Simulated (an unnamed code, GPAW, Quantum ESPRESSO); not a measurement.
# The (001) face of ZrSnTe (12-atom slab): surface electronic structure, part 2 of 9

Aim: the bands that angle-resolved photoemission would see on the (001) face of ZrSnTe (12-atom slab), and the vacuum level.

What experiments report for this system:
- Band energy, binding energy of the turning point of the alpha2 band along Gamma-X, below Fermi level: 80 meV (ARPES; flux-grown single crystal cleaved in situ, Zr and Te terminated (001) surface; surface-derived band, mainly from the top unit cell; compare with a slab calculation, not bulk). “Emergence of topological bands on the surface of ZrSnTe crystal”, 2016, arxiv:1601.07294.

unnamed code, Quantum ESPRESSO 7.5 and GPAW 26.7.0; DFT, LDA, plane-wave PAW, default files, scalar-relativistic (the session's first sound run).

So far, work function, upper face (eV): step 3 (relaxing the atoms) 4.79.

## 4. Bands by layer

The main run: bands along the zone's path, each state's share in the top and middle regions, the DOS and the planar potential.

input.yaml reads:

```yaml
crystal:
  lattice:
    - [4.09707926, 0.0, 0.0]
    - [0.0, 4.09707926, 0.0]
    - [0.0, 0.0, 31.47337887]
  atoms:
    - { symbol: Te, position: [1.0, 0.5, 0.742364237] }
    - { symbol: Zr, position: [0.5, 1.0, 0.7087126672] }
    - { symbol: Sn, position: [0.5, 0.5, 0.637697396] }
    - { symbol: Sn, position: [1.0, 1.0, 0.637697396] }
    - { symbol: Zr, position: [1.0, 0.5, 0.566001049] }
    - { symbol: Te, position: [0.5, 1.0, 0.53333443] }
    - { symbol: Te, position: [1.0, 0.5, 0.46666557] }
    - { symbol: Zr, position: [0.5, 1.0, 0.433998951] }
    - { symbol: Sn, position: [0.5, 0.5, 0.362302604] }
    - { symbol: Sn, position: [1.0, 1.0, 0.362302604] }
    - { symbol: Zr, position: [1.0, 0.5, 0.2912873328] }
    - { symbol: Te, position: [0.5, 1.0, 0.257635763] }
kpoints:
  mp_grid: { grid: [10, 10, 1] }
scf:
  occupations: { method: fermi_dirac, width: 0.05 }
  n_extra_bands: 17
hamiltonian:
  xc: lda
  pseudopotentials: { kind: paw }
output:
  forces: true
  write_potential: true
  volumetric_format: []
  dos:
    projected: true
    de: 0.05
    e_range: [-30, 12]
    method: { smearing: { sigma: 0.15, scheme: gaussian } }
  eigenstates:
    kpoints:
      - [0.5, 0.5, 0.0]
      - [0.46428571, 0.46428571, 0.0]
      - [0.42857143, 0.42857143, 0.0]
      - [0.39285714, 0.39285714, 0.0]
      - [0.35714286, 0.35714286, 0.0]
      - [0.32142857, 0.32142857, 0.0]
      # [... 26 more points ...]
      - [0.5, 0.4, 0.0]
      - [0.5, 0.45, 0.0]
    e_range: [-8.0, 4.0]
    unfold:
      supercell_matrix: [[1, 0, 0], [0, 1, 0], [0, 0, 1]]
      layers:
        axis: 3
        edges: [0.130545, 0.326795, 0.43084, 0.56916, 0.673204, 0.869454]
```

Command:

```sh
$ dft run input.yaml --threads 4 --pin off --max-ram 14336MiB --backend cpu --events-out ev --progress --plain --runs-dir out
```

Numbers of over 12 decimals in the logs are rounded to 6 here.

What it wrote:

```text
[...]
Crystal: 12 atoms, lattice volume = 528.314 Å³
Basis set: ecut = 420 eV, 10321 PW (Γ)
Bands: 101, of which v1, the nominal top of the filled ones, is band 84 counted from 1 (83 counted from 0)
Symmetry: 16 space group operations
[...]
k-points: 21 of 100
[...]
SCF iter   1: F=—  HF=-67144.685466 eV  |F-HF|=—  |Δ(HF+E_count)|=         —  Δρ=5.43e-3  dr2=1.24e-1  ethr=1.77e-3  ⟨swp⟩=8.3  Hψ=8973  notcnv=0  defer=5
[...]
SCF iter   8: F=-67144.659222 eV  HF=-67144.659222 eV  |F-HF|=6.11e-10  |Δ(HF+E_count)|=   9.15e-8  Δρ=9.92e-7  dr2=6.87e-9  ethr=5.95e-11  ⟨swp⟩=10.6  Hψ=14139  notcnv=0
SCF 1 converged in 8 iterations: F = -67144.659222 eV  dr2 = 6.87e-9
[...]
SCF converged after 8 iterations
Free energy (F): -67144.659222 eV
[...]
Internal energy: -67144.627190 eV  (E = F + TS)
E sigma→0 (E₀):  -67144.643206 eV
Entropy (-TS):   -0.032032 eV (-2.669 meV/atom)
Fermi energy:    5.094352 eV
[...]
--- Forces (eV/Å), atoms counted from 1 ---
  atom   1  Te     0.00000000     0.00000000     0.01416575
  atom   2  Zr     0.00000000     0.00000000    -0.01010609
  atom   3  Sn     0.00000000     0.00000000    -0.01674916
  atom   4  Sn     0.00000000     0.00000000    -0.01674916
  atom   5  Zr     0.00000000     0.00000000    -0.42591014
  atom   6  Te     0.00000000     0.00000000    -0.10499575
  atom   7  Te     0.00000000     0.00000000     0.10499575
  atom   8  Zr     0.00000000     0.00000000     0.42591014
  atom   9  Sn     0.00000000     0.00000000     0.01674916
  atom  10  Sn     0.00000000     0.00000000     0.01674916
  atom  11  Zr     0.00000000     0.00000000     0.01010609
  atom  12  Te     0.00000000     0.00000000    -0.01416575
  max |Σ_I F_I| component: 3.64e-17 eV/Å
--- Band table (eV; the first three rows and the last of 21) ---
  k-point 0: bands = [... 80 lower, 3.4503, 4.0358, 4.0358, 4.3395, 5.4329, 5.4973, 5.7031, 5.7433, ... 13 higher]
  k-point 1: bands = [... 80 lower, 3.7267, 3.7895, 4.0566, 4.4316, 5.4775, 5.6531, 5.6587, 5.8187, ... 13 higher]
  k-point 2: bands = [... 80 lower, 3.9368, 3.9600, 4.3927, 4.4739, 5.4948, 5.5463, 5.5476, 5.6167, ... 13 higher]
  k-point 20: bands = [... 80 lower, 3.1598, 3.1598, 3.2152, 3.2152, 6.2675, 6.2675, 6.8304, 6.8304, ... 13 higher]
```

Elapsed: 44 s, on 4 threads of Intel Xeon Platinum 8375C at 2.90GHz (Ice Lake), shared host; peak memory 2.2 GiB; 2.8 min of CPU time.

This step gave:

| Property | Result |
| --- | --- |
| free energy | -67144.6592 eV |
| energy at zero smearing | -67144.6432 eV |
| smearing term TS | 0.03203 eV |
| Fermi energy | 5.094 eV |
| share of occupied states in no projected shell | 0.0042 of the occupied states in the window |
| DOS at the Fermi level | 3.681 states/eV/cell |
| work function, upper face | 4.803 eV |
| work function, lower face | 4.803 eV |

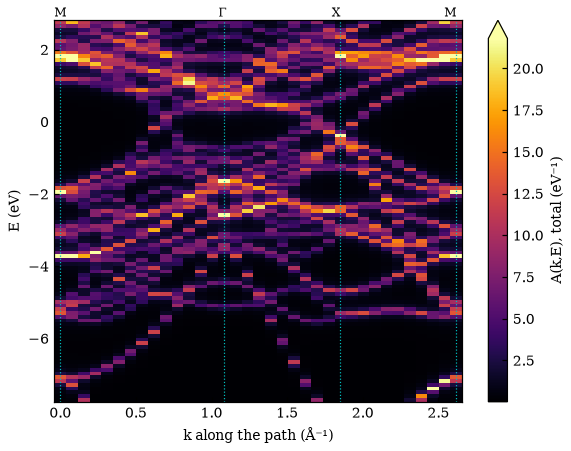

A(k,E), total over k along the path and E. Zero: Fermi level.

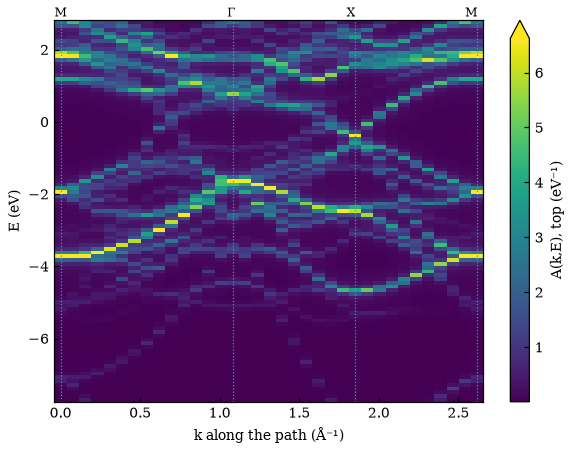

A(k,E), top over k along the path and E. Zero: Fermi level.

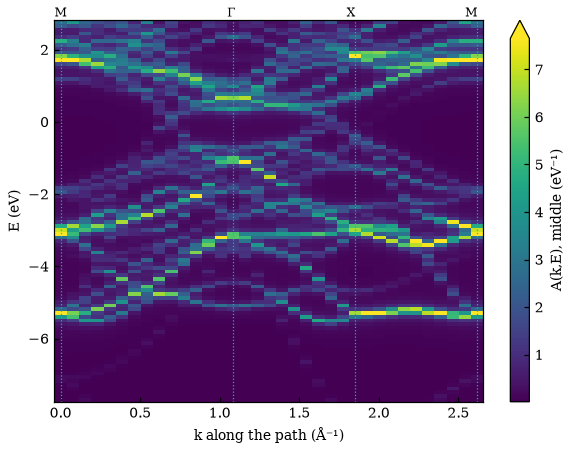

A(k,E), middle over k along the path and E. Zero: Fermi level.

Peaks of A(k,E) at the labelled points: for each region the eleven nearest the zero at most, each over 6 % of that point's highest, and the highest may be left out; weight and spread sum the levels within three half widths or 0.3 eV, so near peaks share levels. Peaks of the spectral function, the first 40 of 93 rows:

```csv
point,weight on,E (eV),A (1/eV),weight near the peak,rms spread of levels (eV)
M,total,-5.02,13.69,4,0.104
M,total,-3.72,25.39,4,0.001
M,total,-3.12,13.97,4,0.087
M,total,-2.96,13.55,4,0.087
M,total,-1.94,27.64,6,0.036
M,total,1.18,12.9,2,0
M,total,1.78,29.48,8,0.079
M,total,1.94,16.68,10,0.171
M,total,2.2,13.73,4,0.131
M,total,2.7,15.1,4,0.058
M,top,-7.12,1.3,0.203,0
M,top,-5.02,0.774,0.193,0.102
M,top,-3.72,12.46,1.98,0.001
M,top,-1.94,7.715,1.476,0.029
M,top,1.18,4.329,0.68,0
M,top,1.82,7.143,1.944,0.07
M,top,1.94,6.534,2.177,0.123
M,top,2.2,1.83,1.117,0.106
M,top,2.7,3.056,0.838,0.058
M,middle,-5.32,12,2.125,0.034
M,middle,-3.12,9.03,2.943,0.086
M,middle,-2.96,10.82,2.943,0.086
M,middle,-1.88,2.371,0.53,0.041
M,middle,1.18,1.565,0.229,0
M,middle,1.76,12.79,2.373,0.045
M,middle,2.2,6.212,1.073,0.082
M,middle,2.7,3.862,0.957,0.058
Γ,total,-1.8,11.62,7,0.095
Γ,total,-1.64,28.38,7,0.095
Γ,total,-1.06,13.28,2,0
Γ,total,-0.76,6.901,3,0.143
Γ,total,0.38,10.09,4,0.132
Γ,total,0.64,14.57,6,0.134
Γ,total,0.78,17.09,7,0.142
Γ,total,1,15.39,7,0.159
Γ,total,1.14,14.75,4,0.072
Γ,total,1.74,7.446,2,0.069
Γ,total,1.88,7.314,2,0.069
Γ,top,-2.64,2.286,0.581,0.05
Γ,top,-2.56,2.187,0.581,0.05
```

The DOS has structure finer than the step of the table below, so its rows give means over 2.5 eV, whole bins alone (the curve runs from -29.7 to 2.48 eV). Peaks (eV: height): total -27.73: 76.6, -21.23: 89.0, -2.42: 14.7, 1.77: 21.9; Zr 4d -1.32: 5.05, 1.77: 15.0; Te 5p -5.22: 3.48, -3.62: 5.18, -2.92: 6.06, -2.42: 7.04; Sn 5p -4.62: 1.77, -3.02: 2.14, -2.42: 3.01, -1.32: 2.88; Te 5s -11.32: 6.82.

* holds the states left over by the projection beside any projected weight of its own. DOS against E, zero at the Fermi level; means over each step; 7 of 10 lines; values in states/eV/cell:

```csv
E (eV),total,Zr 4d,Te 5p,Sn 5p,Te 5s,Sn 5s,Zr 5s
-27.5,9.60,0.00252,0.0421,0.0619,0.00675,0.00916,0.00359
-25.0,0,0,0,0,0,0,0
-22.5,7.17,0.00716,3.2e-4,0.0118,5.5e-5,0.00549,0.00224
-20.0,8.83,0.00819,4.3e-4,0.00897,5.5e-5,0.00279,0.00184
-17.5,0,0,0,0,0,0,0
-15.0,0,0,0,0,0,0,0
-12.5,1.98,0.0952,0.0379,0.0475,1.51,0.0502,0.220
-10.0,2.36,0.153,0.0256,0.239,1.16,0.663,0.0974
-7.5,1.65,0.177,0.0324,0.415,0.00919,0.946,0.0498
-5.0,4.11,0.602,1.92,0.871,0.0755,0.279,0.312
-2.5,9.61,2.84,4.21,2.02,0.0656,0.172,0.138
0.0,6.43,4.00,0.998,0.871,0.0793,0.157,0.123
```

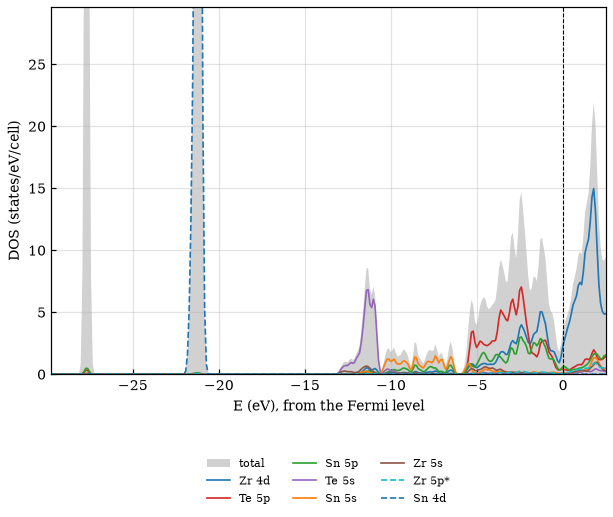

DOS against E. The peaks of deep states run off the scale.

Simulated valence spectra by photon energy, shown to 13 eV, since a deeper line would dwarf them at some energies; the 100 % can be that line's tail at the edge; this run's widths, added to any smearing of the DOS itself: Gaussian 0.45 eV, Lorentzian 0.1 eV. The intensity by binding energy, zero at the Fermi level; values in % of the maximum within 13 eV:

```csv
binding energy (eV),21.2 eV,40.8 eV,1486.7 eV,2984.3 eV,8047.8 eV
0,14.7,18.3,11.2,7.70,3.99
2,74.9,77.4,70.9,57.4,32.0
4,43.7,41.5,53.4,48.9,30.9
6,2.67,2.40,5.89,5.86,4.68
8,3.43,4.15,13.1,13.8,12.5
10,2.62,4.59,19.5,21.4,20.6
12,-,2.69,25.6,29.8,30.4
```

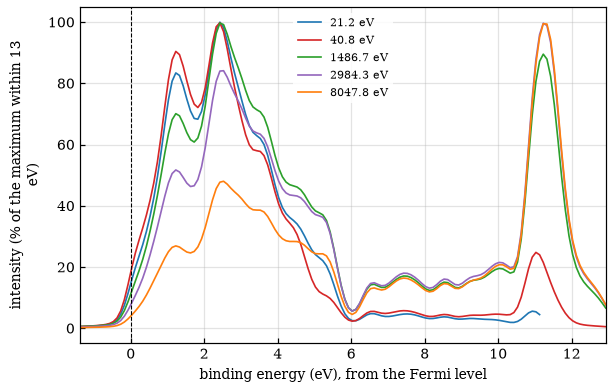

Intensity against binding energy.

Maxima picked by a test of local sharpness, so broad peaks and shoulders can be missing; peaks within 0.45 eV of a curve's cut are left out. Valence peaks, by row:

```csv
photon energy (eV),binding energy (eV),height (% of the maximum within 13 eV),main shell,its share (%)
21.2,7.5,4.68,Zr 4d,62.88
21.2,6.55,4.821,Zr 4d,63.1
21.2,2.45,100,Zr 4d,46.67
21.2,1.25,83.6,Zr 4d,68.45
40.8,27.7,1100,Zr 4p,99.85
40.8,21.2,452.6,Sn 4d,99.7
40.8,11.05,24.86,Te 5s,62.09
40.8,8.55,4.505,Zr 4d,59.02
40.8,7.45,5.748,Zr 4d,65.81
40.8,6.6,5.556,Zr 4d,69.11
40.8,2.4,100,Zr 4d,60.9
40.8,1.25,90.6,Zr 4d,79.1
1487,27.7,1312,Zr 4p,99.57
1487,21.2,2494,Sn 4d,99.94
1487,11.25,89.61,Te 5s,90.73
1487,10.05,19.57,Sn 5s,54.53
1487,8.55,15.13,Sn 5s,63.12
1487,7.45,17.11,Sn 5s,67.28
1487,6.6,14.44,Sn 5s,62.17
1487,2.45,100,Te 5p,58.47
1487,1.25,70.23,Zr 4d,41.62
2984,27.7,1087,Zr 4p,99.55
2984,21.2,1317,Sn 4d,99.91
2984,11.25,100,Te 5s,93.04
2984,10.05,21.55,Sn 5s,58.42
2984,8.55,16.13,Sn 5s,69.81
2984,7.45,18.03,Sn 5s,75.27
2984,6.6,14.93,Sn 5s,70.91
2984,2.5,84.43,Te 5p,68.21
2984,1.25,51.74,Te 5p,45.13
8048,27.7,485.7,Zr 4p,99.4
8048,21.2,278.5,Sn 4d,99.73
8048,11.25,100,Te 5s,94.98
8048,10.05,20.82,Sn 5s,62.14
8048,8.55,14.65,Sn 5s,78.99
8048,7.45,16.41,Sn 5s,84.99
8048,6.6,13.22,Sn 5s,82.29
8048,2.5,48.13,Te 5p,72.54
8048,1.25,26.9,Te 5p,52.35
```

The planar mean, electrostatic potential oscillates, so the rows of the table below give means over windows of 2.5 Å about each position, cut where the curve ends. Its maxima inside the range that stand out by 2 % of the span (Å: eV): 8.0: -0.678, 10.2: -0.753, 11.4: -3.09, 12.7: -0.780, 14.9: -0.943, 15.7: -0.306, 16.6: -0.943, 18.8: -0.780, 20.1: -3.09, 21.3: -0.753, 23.5: -0.678. Its minima: 7.6: -1.44, 8.9: -11.1, 10.9: -5.68, 11.9: -5.85, 13.8: -11.6, 15.3: -1.95, 16.2: -1.95, 17.6: -11.6, 19.5: -5.85, 20.5: -5.68, 22.6: -11.1, 23.9: -1.44.

From the Fermi level. Table of planar mean, electrostatic potential by z; means over each step:

```csv
z (Å),"planar mean, electrostatic potential (eV)"
0.0,4.80
2.5,4.80
5.0,4.76
7.5,-0.379
10.0,-5.49
12.5,-4.61
15.0,-3.62
17.5,-5.64
20.0,-3.68
22.5,-5.39
25.0,3.05
27.5,4.80
30.0,4.80
```

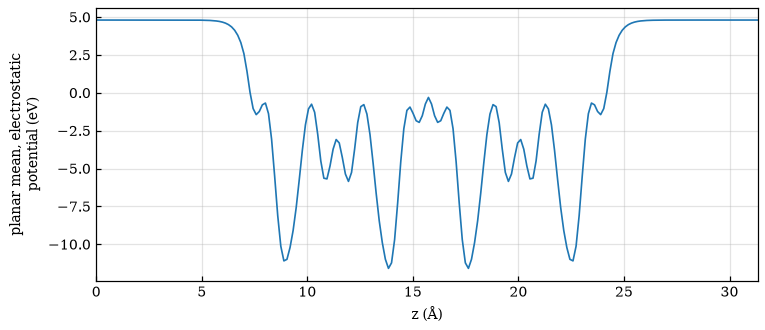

Planar mean, electrostatic potential, plotted against z.

Shapes are the site's partial DOS without matrix elements, which overweights lines from ligand s bands. The intensity, Zr L-beta2 by emission energy less the core level's binding energy, zero at the Fermi level; read off at these points:

```csv
emission energy less the core level's binding energy (eV),"intensity, Zr L-beta2 (% of the unpolarised maximum)"
-28.0,0.320
-26.0,0.297
-24.0,0.370
-22.0,0.742
-20.0,0.698
-18.0,0.711
-16.0,0.997
-14.0,1.76
-12.0,6.21
-10.0,7.48
-8.0,9.82
-6.0,18.0
-4.0,50.5
-2.0,98.4
-1.6,99.9
0.0,43.6
```

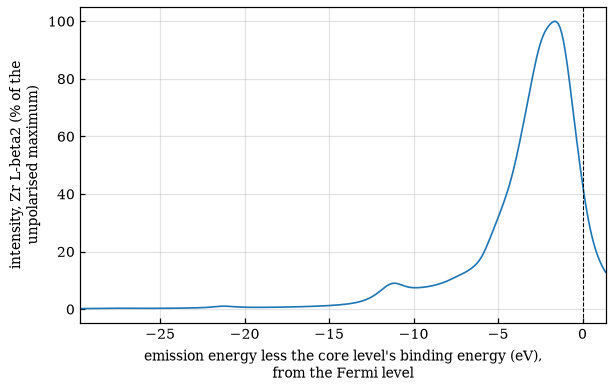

Intensity, Zr L-beta2, plotted against emission energy less the core level's binding energy.

Window up to 2.5 eV. Shell moments, by row:

```csv
element,shell,occupied states an atom,centre of occupied part (eV),rms width of occupied part (eV),centre up to the window's top (eV),rms width up to the window's top (eV)
Te,5s,1.78,-10.94,2.107,-10.05,3.809
Te,5p,4.352,-3.293,2.434,-2.662,2.808
Zr,5s,0.5334,-7.097,4.088,-4.395,5.289
Zr,4p,5.916,-27.68,0.113,-27.68,0.113
Zr,5p*,0.1963,-4.037,3.87,-0.6733,3.711
Zr,4d,3.173,-2.89,2.658,-0.2849,2.732
Sn,5s,1.369,-7.5,2.958,-5.812,4.457
Sn,5p,2.692,-4.043,4.046,-3.035,4.272
Sn,4d,9.986,-21.21,0.7902,-21.19,0.9913
```

The spectra weight each projected shell by its atomic cross section (Dirac–Hartree–Slater) and angular factor, for linear light with the analyser at 0° from the polarisation. Broadening, on top of any smearing of the DOS itself: a Gaussian of 0.45 eV and a Lorentzian of 0.1 eV plus 0 times the binding energy (full widths), Fermi edge at 77 K. Each atom is damped by exp[−depth/(λ cos θ)], θ = 60° from the normal, λ from the universal curve. Curves are cut 10 eV under the photon energy, above any shell that the free atom's threshold puts out of reach, or at the lower edge of the window: 11.2 eV at 21.2 eV, 29.8 eV at 40.8 eV, 29.8 eV at 1486.7 eV, 29.8 eV at 2984.3 eV and 29.8 eV at 8047.8 eV. A star in tables and legends marks shells that hold the states left over by the projection (0.4 % of the filled ones), a stand-in for orbitals that the files don't project on. Dipole terms alone, which is rough above 3 keV; no background, satellites or final-state effects.

Share of each shell in the spectrum's area (%), by photon energy:

```csv
shell,21.2 eV,40.8 eV,1486.7 eV,2984.3 eV,8047.8 eV
Te 5s,0.1,1.1,3.3,5.6,14.3
Te 5p,38.7,6.5,5.4,8.0,12.1
Zr 4p,0.0,50.5,26.2,32.5,36.0
Zr 4d,52.1,16.0,2.8,1.6,0.6
Sn 5s,0.0,0.3,1.7,3.1,7.8
Sn 5p,8.9,0.9,1.9,2.8,4.1
Sn 4d,0.0,24.5,58.5,46.1,24.1
```

Cross sections used, in Mb an electron:

```csv
shell,21.2 eV,40.8 eV,1486.7 eV,2984.3 eV,8047.8 eV
Te 5s,0.034,0.053,8.4e-4,2.4e-4,3.3e-5
Te 5p,1.4,0.15,6.2e-4,1.5e-4,1.4e-5
Zr 4p,-,1.0,0.0024,5.0e-4,3.5e-5
Zr 4d,5.5,0.79,5.6e-4,5.9e-5,1.5e-6
Sn 5s,0.0091,0.048,6.1e-4,1.7e-4,2.4e-5
Sn 5p,0.64,0.081,3.7e-4,8.9e-5,7.9e-6
Sn 4d,-,1.2,0.0037,4.9e-4,1.7e-5
```

Regions along c: top from 21.2 to 27.4 Å, middle from 13.6 to 17.9 Å.

States with weight above 0.08 nearest the zero at M of the zone, within the window kept, -7.9 to 2.8 eV (levels that the program groups as degenerate share a row):

```csv
E (eV),"weight, total","weight, top","weight, middle"
-1.97,2.00,0.33,0.18
-1.94,2.00,0.84,0.05
-1.88,2.00,0.30,0.30
1.17,2.00,0.68,0.23
1.74,2.00,0.08,1.07
1.77,2.00,0.00,1.18
1.82,2.00,0.98,0.00
1.95,2.00,0.88,0.12
2.21,2.00,0.23,0.95
2.70,2.00,0.40,0.52
```

States with weight above 0.08 nearest the zero at Γ of the zone, within the window kept, -7.9 to 2.8 eV (levels that the program groups as degenerate share a row):

```csv
E (eV),"weight, total","weight, top","weight, middle"
-1.06,2.00,0.00,1.77
-0.76,1.00,0.13,0.42
0.34,1.00,0.01,0.52
0.40,1.00,0.18,0.28
0.61,1.00,0.17,0.26
0.65,1.00,0.00,0.63
0.72,1.00,0.00,0.62
0.79,1.00,0.49,0.00
0.79,1.00,0.49,0.00
1.00,2.00,0.38,0.51
```

States with weight above 0.08 nearest the zero at X of the zone, within the window kept, -7.9 to 2.8 eV (levels that the program groups as degenerate share a row):

```csv
E (eV),"weight, total","weight, top","weight, middle"
-1.26,2.00,0.20,0.59
-0.63,2.00,0.67,0.12
-0.52,2.00,0.27,0.33
-0.37,2.00,0.75,0.02
-0.36,2.00,0.30,0.29
0.73,2.00,0.04,0.95
1.57,2.00,0.83,0.18
1.79,2.00,0.10,1.12
1.83,2.00,0.22,0.70
1.92,2.00,0.39,0.57
```

The largest force component on a free atom is 0.017 eV/Å, so the atoms are at rest for these settings too. At the Fermi level the DOS is 3.68 states/eV a cell, and on the broadened curves Zr 4d holds 64 % of the total there.

(Continued in part 3 of 9.)

[Logs are printed without paths, hosts, clocks, repeated set-up lines and the standing remarks that a program may print on its own settings, such as how far it seeks lower states.]

[Hosts, paths, dates, database ids (printed as entryN), source tags and the programs' standing remarks are cut or masked in the printed files.]

[Maps of the electrostatic potential energy from the unnamed code leave out the sawtooth potential of an applied field or a dipole correction, so their vacuum need not be flat; work functions include it.]
